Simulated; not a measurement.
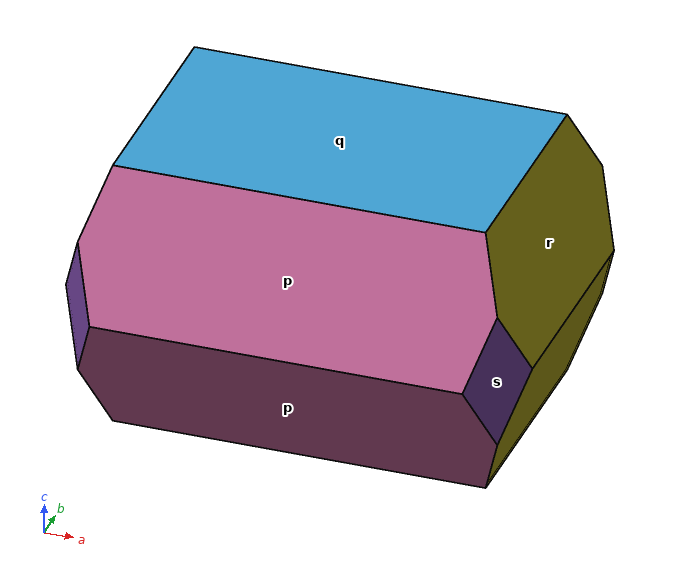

The shape was computed with the Donnay–Harker form of the Bravais–Friedel law: planes with larger spacing d grow more slowly and so show as larger faces; centring, glide planes and screw axes halve or divide d. Faces of one form share a colour. Cell of CeTh2O6: space group Immm (No. 71), a = 3.898 Å, b = 5.506 Å, c = 11.674 Å, α = 90.00°, β = 90.00°, γ = 90.00°. Origin: coordinates from a relaxation at fixed volume with the program, DFT PBEsol, scalar-relativistic, plane waves, PAW. Forms under 0.4 % of the area are left out.

**Which form is which colour?**

pink (p): {011} (d = 4.98 Å, 41 % of the area); blue (q): {002} (d = 5.84 Å, 29 % of the area); yellow (r): {101} (d = 3.70 Å, 26 % of the area); purple (s): {110} (d = 3.18 Å, 4 % of the area).

Run time: the PBEsol fixed-volume relaxation behind this (9 atoms in its input) took 5.3 s (wall time) on 8 threads of Arm Neoverse V2. The host was shared, so the time is rough. The program was a development build.
